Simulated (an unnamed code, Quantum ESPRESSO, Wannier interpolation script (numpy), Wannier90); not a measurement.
# Do two codes agree on the Hall response of AlFe3?, part 2 of 2

Aim: run one cell of AlFe3 through two programs and see how far the Hall conductivities agree.

unnamed code, and Quantum ESPRESSO with Wannier90; PBE, plane waves, spinors with spin–orbit coupling; Wannier interpolation.

So far. Step 4 (Berry-phase sums): On the meshes from coarse to fine the spin Hall component z:xy at 300 K reads -151, -150 and -151 (hbar/e) S/cm. The last step changes it by under 1 %, so at the Fermi energy the sum has settled for this model. Step 5 (The state with spin–orbit coupling, Quantum ESPRESSO): The run ends ferromagnetic, in the typed pattern.

## (6) States on the Wannier mesh

Level of this step: PBE plane-wave DFT on spinors with spin-orbit coupling, PseudoDojo norm-conserving fully relativistic potentials (Quantum ESPRESSO).

This interface needs every point of a uniform mesh, without symmetry, and many empty states for the outer window.

File nscf.in:

```
&control
  calculation = 'nscf', prefix = 'w', outdir = './tmp', pseudo_dir = './pseudo', verbosity = 'low'
/
&system
  ibrav = 0, nat = 4, ntyp = 2
  ecutwfc = 77
  occupations = 'smearing', smearing = 'fd', degauss = 0.003675
  nbnd = 150
  noncolin = .true., lspinorb = .true.
  starting_magnetization(2) = 0.262, angle1(2) = 0.0000, angle2(2) = 0.0000
  nosym = .true., noinv = .true.
/
&electrons
  conv_thr = 1e-09, mixing_beta = 0.4, mixing_mode = 'plain', electron_maxstep = 100, diago_full_acc = .true.
/
CELL_PARAMETERS angstrom
 0.00000000 2.88714215 2.88714215
 2.88714215 0.00000000 2.88714215
 2.88714215 2.88714215 0.00000000
ATOMIC_SPECIES
 Al 1.0 Al.upf
 Fe 1.0 Fe.upf
ATOMIC_POSITIONS crystal
 Al 0.00000000 0.00000000 0.00000000
 Fe 0.50000000 0.50000000 0.50000000
 Fe 0.25000000 0.25000000 0.25000000
 Fe 0.75000000 0.75000000 0.75000000
K_POINTS crystal
64
 0.0000000000 0.0000000000 0.0000000000 0.01562500
 0.0000000000 0.0000000000 0.2500000000 0.01562500
 0.0000000000 0.0000000000 0.5000000000 0.01562500
 ... (the rest of the uniform mesh)
```

On the command line:

```
OMP_NUM_THREADS=1 mpirun -n 16 pw.x -nk 8 -in nscf.in > nscf.out
```

Log:

```text
[excerpt: banner, timings and solver notes left out]
[banner, memory and clock lines left out]
     bravais-lattice index     =            0
     lattice parameter (alat)  =       7.7158  a.u.
     unit-cell volume          =     324.8113 (a.u.)^3
     number of atoms/cell      =            4
     number of atomic types    =            2
     number of electrons       =        51.00
     number of Kohn-Sham states=          150
     kinetic-energy cutoff     =      77.0000  Ry
     charge density cutoff     =     308.0000  Ry
[...]
48.4983  48.8072  49.2564  49.2797  49.4621  49.4824  50.5336  51.0467
    51.2972  51.3161  51.5616  51.5791  52.1945  52.3985  54.1669  54.2104
    54.6237  54.6787  54.7219  54.9374  55.8034  55.8192  55.9475  55.9634
    56.4079  56.7154  59.2576  59.2916  59.6168  59.6457  59.9246  60.0760
    60.0761  60.1022  60.4223  60.5181  60.5218  60.8261
     the Fermi energy is    15.7731 ev
     (compare with:    15.8445 eV, computed in scf)
     XML data file, pseudopotentials, collected wavefunctions
```

## (7) Overlaps, projections and spin matrices

Overlaps between neighbouring points give spreads and the position operator; the spin matrices serve the spin current.

File pw2wan.in:

```
&inputpp
  outdir = './tmp', prefix = 'w', seedname = 'w'
  write_mmn = .true., write_amn = .true., write_spn = .true., spn_formatted = .true.
/
```

On the command line:

```
OMP_NUM_THREADS=1 mpirun -n 16 pw2wannier90.x -in pw2wan.in > pw2wannier90.out
```

Log:

```text
[excerpt: banner, timings and solver notes left out]
[banner, memory and clock lines left out]
     Reading nscf_save data
     ./tmp/w.save/
     IMPORTANT: XC functional enforced from input :
     Exchange-correlation= PBE
                           (   1   4   3   4   0   0   0)
     Any further DFT definition will be discarded
     Please, verify this is what you really want
     Reading collected, re-writing distributed wavefunctions
      Spin CASE ( non-collinear )
  Wannier mode is: standalone
  -----------------
  *** Reading nnkp
  -----------------
[...]
0.000000    0.000000    0.000000  1  1  1    1.000000
[... cut ...]
  *** Compute  A projections
  Number of local k points =       64
  AMN calculated
  ---------------
  *** Compute  M
  ---------------
  Number of local k points =       64
  MMN calculated
  ------------------
  *** Compute  Spin
  ------------------
  Number of local k points =       64
  SPIN calculated
  *** Orbital terms are not computed
  *** SHC terms are not computed
  ----------------
  *** Write bands
  ----------------
  *** Plot info is not printed
  *** Parity info is not printed
  ------------
  *** Stop pp
  ------------
     Internal routines:
     Internal routines:
```

## (8) Wannier90

The subspace is chosen for smoothness across the zone with the frozen states kept; with no localisation steps the functions are the projections of the trial orbitals on that subspace.

File w.win:

```
num_wann = 62
num_bands = 126
exclude_bands = 1-24
dis_win_max = 59.04
dis_froz_max = 18.84
dis_num_iter = 40
dis_conv_tol = 1e-7
dis_mix_ratio = 0.8
num_iter = 0
conv_tol = 1e-6
conv_window = 4
num_print_cycles = 50
guiding_centres = true
spinors = true
spn_formatted = true
write_u_matrices = true
begin projections
f=0.000000,0.000000,0.000000:s;p
f=0.500000,0.500000,0.500000:s;p;d
f=0.250000,0.250000,0.250000:s;p;d
f=0.750000,0.750000,0.750000:s;p;d
end projections
begin unit_cell_cart
ang
 0.00000000 2.88714215 2.88714215
 2.88714215 0.00000000 2.88714215
 2.88714215 2.88714215 0.00000000
end unit_cell_cart
begin atoms_frac
Al 0.00000000 0.00000000 0.00000000
Fe 0.50000000 0.50000000 0.50000000
Fe 0.25000000 0.25000000 0.25000000
Fe 0.75000000 0.75000000 0.75000000
end atoms_frac
mp_grid = 4 4 4
begin kpoints
 0.0000000000 0.0000000000 0.0000000000
 0.0000000000 0.0000000000 0.2500000000
 0.0000000000 0.0000000000 0.5000000000
 ... (the rest of the uniform mesh)
end kpoints
```

On the command line:

```
OMP_NUM_THREADS=1 mpirun -n 16 wannier90.x w > wannier90.out
```

Log:

```text
[excerpt: banners, tables of k-points and intermediate centres left out]
                                    SYSTEM
                                    ------
                              Lattice Vectors (Ang)
                    a_1     0.000000   2.887142   2.887142
                    a_2     2.887142   0.000000   2.887142
                    a_3     2.887142   2.887142   0.000000
                   Unit Cell Volume:      48.13207  (Ang^3)
                        Reciprocal-Space Vectors (Ang^-1)
                    b_1    -1.088132   1.088132   1.088132
[...]
 All done: wannier90 exiting
```

Wannier90's subspace iteration was stopped at its cap, which is common practice; the check of the interpolation is the first test of the model.

Numbers from this step:

```
gauge-invariant spread : 38.83 Å²
diagonal spread        : 7.49e-4 Å²
off-diagonal spread    : 31.46 Å²
total spread           : 70.29 Å²
```

Interpolated by postw90 (geninterp) along a path through the zone, the model misses the run's bands near the Fermi energy by 12 meV r.m.s. (104 meV at most).

## (9) Sums over the zone

The same sums are made on Wannier90's model.

A script takes Wannier90's subspace and gauge as they are, with no iterations of its own, and reads the exact spin matrices. Pairs of states closer than 0.02 eV are damped in the spin and orbital sums (the key broadening serves the optics alone). Meshes are rounded to multiples of the Wannier mesh, and the results are averaged over the point group, which imposes its zeros and equalities. Vectors are given as (σ_yz, σ_zx, σ_xy). The axis is that of the majority spin, which the programs print as a positive magnetization (up less down electrons); the magnetic moment of electrons points against their spin, so papers that count along it give the other sign.

File berry.in:

```
seed = w
model = wannier90
reduce_mesh = true
fermi_energy = 15.84452
temperature = 300
threads = 16
electrons = 27
moments = 0.000 0.000 -0.098  0.000 0.000 2.469  -0.000 -0.000 2.144  -0.000 -0.000 2.144
meshes = 28 28 28  64 64 64  96 96 96
outer_window = 6.01 59.04
frozen_window = 6.01 18.84
broadening = 0.2
plane = -0.0 -0.5 -0.5  0 1 0  0 0 1
plane_points = 61
node_window = 0.2
node_mesh = 10
```

On the command line:

```
python berry.py berry.in
```

Log:

```text
Wannier interpolation of Berry-phase quantities

 bands 126, functions 62, k-points 64 (4 4 4), neighbours 8
 states in the outer window: 113 to 124; frozen: 32 to 38
 subspace: Omega_I = 38.8323 A^2 [...]; least singular value of the projections 2.65e-01; [...]; share on the trial orbitals 0.9781
 total spread 70.2893 A^2
   n      centre (A)                     spread (A^2)
   1    0.0000    0.0000    0.0000     1.2994
   2    0.0000    0.0000    0.0000     1.2870
   3    0.0000    0.0000    0.0000     1.3179
   4    0.0000    0.0000    0.0000     1.2900
   5    0.0000    0.0000    0.0000     1.3179
   6    0.0000    0.0000    0.0000     1.2900
[...]
sums are averaged over 16 operations of the point group (8 with time reversal)
 Fermi level of the model for 27 electrons at 300 K: 15.8156 eV (-29 meV from the typed one)
 model ready after 14 s

 anomalous Hall conductivity at the Fermi level (S/cm)
   mesh            T = 0: yz          zx          xy    |  T: yz          zx          xy       seconds   points summed
   28   28   28          0.0         0.0      -733.5  |         0.0         0.0      -619.9      16.3     21952
   64   64   64          0.0         0.0      -726.4  |         0.0         0.0      -572.3      16.6     22336
   96   96   96          0.0         0.0      -604.1  |         0.0         0.0      -651.3      47.8     68032
 mesh 28 28 28: spin Hall z:xy x:yz y:zx    -175.2      54.2     115.7; orbital    1884.8    1911.1    1895.2; Nernst   0.000   0.000  -3.619
 mesh 64 64 64: spin Hall z:xy x:yz y:zx    -179.0      42.9     112.9; orbital    1878.9    1904.8    1887.8; Nernst   0.000   0.000  -3.586
 mesh 96 96 96: spin Hall z:xy x:yz y:zx    -178.7      51.7     116.4; orbital    1879.0    1905.6    1889.0; Nernst   0.000   0.000  -3.516
 largest part removed by the averaging on the shifted mesh 28 28 28 (noise of model and mesh): ahc 31, shc 21, ohc 4

 at the Fermi level, T = 300 K: states below 27.000, density of states 4.125 /eV a cell
 anomalous Nernst conductivity yz zx xy (A/(m K)):     0.000     0.000    -3.516
 plasma energies xx yy zz (eV):    4.575    4.575    4.572
 spin moment of the model (muB):    0.000    0.000    6.405
 orbital moment about the atoms (muB):   0.0000   0.0000   0.2368
 spin Hall conductivity ((hbar/e) S/cm); rows current, columns field
   x         0.0        0.0        0.0
             0.0        0.0       51.7
             0.0     -116.4        0.0
   y         0.0        0.0      -51.7
             0.0        0.0        0.0
           116.4        0.0        0.0
   z         0.0     -178.7        0.0
           178.7        0.0        0.0
             0.0        0.0        0.0
 orbital (atom-centred) Hall conductivity ((hbar/e) S/cm); rows current, columns field
   x         0.0        0.0        0.0
             0.0        0.0     1905.6
             0.0    -1889.0        0.0
   y         0.0        0.0    -1905.6
             0.0        0.0        0.0
          1889.0        0.0        0.0
   z         0.0     1879.0        0.0
         -1879.0        0.0        0.0
             0.0        0.0        0.0
[...]
curvature map on 61 x 61 points: largest |Omega| x y z (A^2)      469.7      612.6      792.5

 touching points of neighbouring bands within 0.2 eV: 40 found (18 s; the search isn't exhaustive)
    k (fractional)              lower band  E-EF (eV)  Chern number
  -0.0096   0.3297   0.3202       26       0.104 line or unresolved
   0.3297  -0.0096   0.3202       26       0.104 line or unresolved
   0.3116  -0.2899   0.0217       26      -0.187 line or unresolved
  -0.2899   0.3116   0.0217       26      -0.187 line or unresolved
  -0.3824   0.0224  -0.3599       26       0.023 line or unresolved
   0.0224  -0.3824  -0.3599       26       0.023 line or unresolved
   0.2803  -0.3226   0.0000       27      -0.183 line or unresolved
  -0.3226   0.2803   0.0000       27      -0.183 line or unresolved
   0.2663   0.2663  -0.4056       26      -0.186 line or unresolved
   0.4306  -0.1608   0.0000       27      -0.146 line or unresolved
  -0.1608   0.4306   0.0000       27      -0.146 line or unresolved
   0.3174  -0.4820  -0.1645       28      -0.181 line or unresolved
  -0.4820   0.3174  -0.1645       28      -0.181 line or unresolved
   0.1968   0.4410   0.0000       27      -0.049 line or unresolved
   0.4410   0.1968   0.0000       27      -0.049 line or unresolved
   0.4229   0.4049   0.0000       28       0.047 line or unresolved
   0.3909   0.0272   0.4182       26       0.013 line or unresolved
   0.0272   0.3909   0.4182       26       0.013 line or unresolved
   0.4328   0.4328   0.2871       26      -0.071 line or unresolved
  -0.3045  -0.4895   0.2060       28      -0.189 line or unresolved
  -0.4895  -0.3045   0.2060       28      -0.189 line or unresolved
  -0.4842   0.2550  -0.2292       29      -0.125 line or unresolved
   0.2550  -0.4842  -0.2292       29      -0.125 line or unresolved
  -0.2605   0.4815   0.2210       29      -0.120 line or unresolved
   0.4815  -0.2605   0.2210       29      -0.120 line or unresolved
   0.4602  -0.4691  -0.0707       29      -0.024 line or unresolved
  -0.4691   0.4602  -0.0707       29      -0.024 line or unresolved
  -0.1608  -0.1608   0.4085       27      -0.146 line or unresolved
   0.3226   0.3226  -0.3971       27      -0.183 line or unresolved
   0.0325  -0.4503   0.1038       28      -0.064 line or unresolved
  -0.4503   0.0325   0.1038       28      -0.064 line or unresolved
  -0.1968  -0.1968   0.2442       27      -0.049 line or unresolved
   0.4581  -0.3535   0.1045       29      -0.081 line or unresolved
  -0.3535   0.4581   0.1045       29      -0.081 line or unresolved
  -0.2663   0.3281   0.0000       26      -0.186 line or unresolved
   0.3282  -0.2663   0.0000       26      -0.186 line or unresolved
   0.4125   0.4125   0.0000       27       0.050 line or unresolved
  -0.3905   0.2952   0.3143       27      -0.170 line or unresolved
   0.2952  -0.3905   0.3143       27      -0.170 line or unresolved
  -0.3226  -0.3226   0.3971       27      -0.183 line or unresolved

 done after 125 s
```

Elapsed: 2.1 min, on 16 threads; peak memory 0.99 GiB.

Counting electrons on the dense mesh moves the Fermi energy by -29 meV from the typed one; the mesh and smearing of the self-consistent run and the miss of the model all enter. All sums of the script use the moved value.

The model follows the run's bands within 1.5 eV of the Fermi energy to 12 meV r.m.s. and 104 meV at worst, inside the 50 and 400 meV that were set as limits.

On the meshes from coarse to fine the Hall conductivity along the spin axis at 300 K reads -620, -572 and -651 S/cm. The last step changes it by about 12 %, so the sum is not converged.

On the meshes from coarse to fine the spin Hall component z:xy at 300 K reads -175, -179 and -179 (hbar/e) S/cm. The last step changes it by under 1 %, so at the Fermi energy the sum has settled for this model.

## (10) The two chains compared

Potentials: norm-conserving in the unnamed code, norm-conserving in Quantum ESPRESSO (the same PseudoDojo files). Cutoffs 860 and 1047.6 eV, self-consistent meshes 5×5×5 and 6×6×6, smearing 0.05 and 0.05 eV.

```
                                              quantity  unnamed  Quantum ESPRESSO
          Hall conductivity along the spin axis (S/cm)     -494              -651
     Nernst conductivity along the spin axis (A/(m K))     -4.1             -3.52
                spin Hall conductivity ((hbar/e) S/cm)     -151              -179
miss along the path near the Fermi energy, r.m.s. (eV)  0.01130             0.012
```

The runs together. The anomalous Hall conductivity by shift of the Fermi energy, zero at the neutral filling:

```
shift of the Fermi energy (eV)  unnamed (S/cm)  Quantum ESPRESSO (S/cm)
                          -1.4           -334                     -274
                          -1.2          -72.6                     -267
                          -1.0          -50.8                    -18.8
                          -0.8           -496                     -614
                          -0.6          -1169                    -1378
                          -0.4           -943                     -847
                          -0.2           -390                     -395
                           0.0           -494                     -651
                           0.2          -92.2                    -61.6
                           0.4           -152                    -99.2
                           0.6           -180                     -205
                           0.8            -91                     -114
                           1.0          -95.6                      -95
                           1.2           -242                     -204
                           1.4           -364                     -238
```

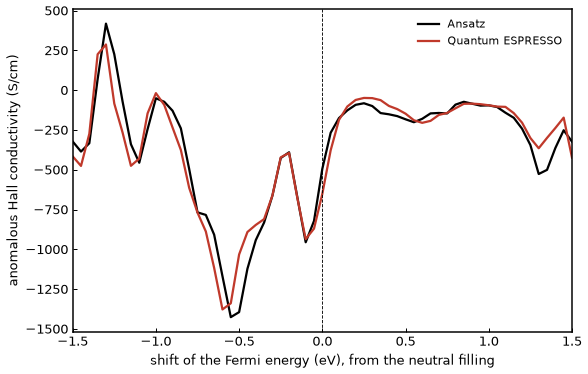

Anomalous Hall conductivity against shift of the Fermi energy.

## (11) What came out

| Item | Value |
| --- | --- |
| Hall conductivity along the spin axis, the unnamed code | -494 S/cm |
| Hall conductivity along the spin axis, Quantum ESPRESSO | -651 S/cm |
| spin Hall conductivity, the unnamed code | -151 (hbar/e) S/cm |
| spin Hall conductivity, Quantum ESPRESSO | -179 (hbar/e) S/cm |

What this shows: The Hall conductivities, -494 and -651, differ by 24 % of the larger, more than the last mesh step of either sum. The cause can lie in the models or in the self-consistent states themselves; these runs don't tell which. The spin Hall conductivities, -151 and -179, differ by 16 % of the larger, more than the last mesh step of either sum. The cause can lie in the models or in the self-consistent states themselves; these runs don't tell which. A shift of the Fermi energy by ±0.1 eV moves the largest component of the unnamed-code model between -956 and -176 S/cm, so doping, disorder or another functional can change it much. Leaving out the off-diagonal position elements (the tight-binding limit) moves the Hall vector by 0.42 %. The Nernst value follows the slope of the Hall curve: the Mott formula on that slope gives -4.1 A/(m K) against -4.1 from the full integral. In doubt for Quantum ESPRESSO: the Hall value (not converged in the mesh). Over the scan the two curves (xy) lie furthest apart at a shift of -0.50 eV (-1395 against -1032), which is 25 % of the larger curve's peak. Both models are summed by one script on like meshes, so this tests the states and the Wannier functions, not the sum. The spin operators differ too: projected for the unnamed code, exact for Quantum ESPRESSO. postw90, at 0 K, on coarse meshes and at the typed Fermi energy (+29 meV from the one used above), gives a Hall vector of (-2, -2, -251) S/cm on 24×24×24 and a spin Hall component z:xy of -114 on 28×28×28; sums at 0 K on such meshes scatter widely, and this one lies far from the dense value. The self-consistent runs give net moments of 6.26 and 6.42 μB a cell. In the results only the spin Hall component with the spin along the moments is given; where spin–orbit splittings are small, it also hangs on the damping of close pairs (0.02 eV here). Only the intrinsic part is computed; wherever there are carriers, scattering adds side-jump and skew parts of either sign. The typed magnetic state was kept; it was not shown to be the lowest, and a real sample may order otherwise. The cell comes from a database of computed structures and need not be a phase that has been made.

[Logs and program files are shortened in this print: banners, set-up blocks, solver, clock and traceback lines can be left out without a mark of their own.]

[Logs are printed without paths, hosts, clocks, repeated set-up lines and the standing remarks that a program may print on its own settings, such as how far it seeks lower states.]

[Hosts, paths, dates, database ids (printed as entryN), source tags and the programs' standing remarks are cut or masked in the printed files.]

[Where a cell is said to come from a database of computed structures, the database is the Materials Project.]

[Lattice constants of own cells that a recipe calls measured were typed without a cited source.]

[This study's Quantum ESPRESSO runs used version 7.5.]
